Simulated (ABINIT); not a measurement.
# Electron bands of SnO₂

SnO₂, orthorhombic, space group Pnnm (No. 58); a = 4.788 Å, b = 4.867 Å and c = 3.241 Å. The bands below were calculated in ABINIT with the LDA functional (a plane-wave cutoff of 1143 eV). Dots are the computed points. Zero is the top of the valence band.

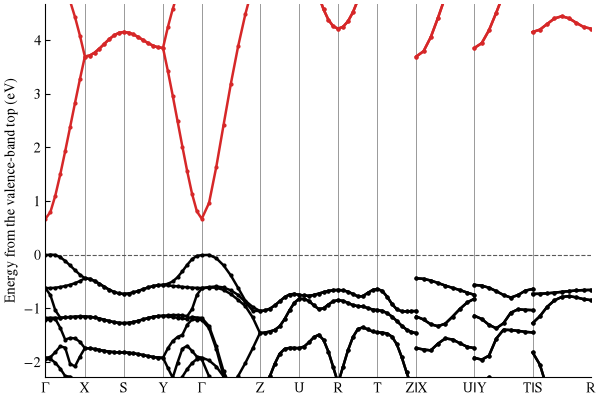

Along this path the valence-band top lies between Γ and X (about 13 % of the way from Γ) and the conduction-band bottom at Γ. The gap between them is 0.67 eV and indirect; the smallest vertical gap is 0.68 eV, at Γ. Another maximum, between Γ and Z (about 13 % of the way from Γ), lies only 6 meV lower. Spin–orbit coupling is left out; with Sn in the crystal it would split and shift some of these bands, gaps included. SnO₂ normally takes another structure (P4₂/mnm).

Measured cost of this study's runs, whether or not they are used above (ABINIT, LDA, SnO2, 6 atoms, cutoff 42 Ha), all on 8 MPI ranks of Arm Neoverse V2, shared host:

| run | k-mesh | wall time |
| --- | --- | --- |
| SCF | 4×4×6 | 51 s |
| bands | – | 52 s |

Each time is that of one step. Some steps read the files of earlier runs, which need not all be listed here.
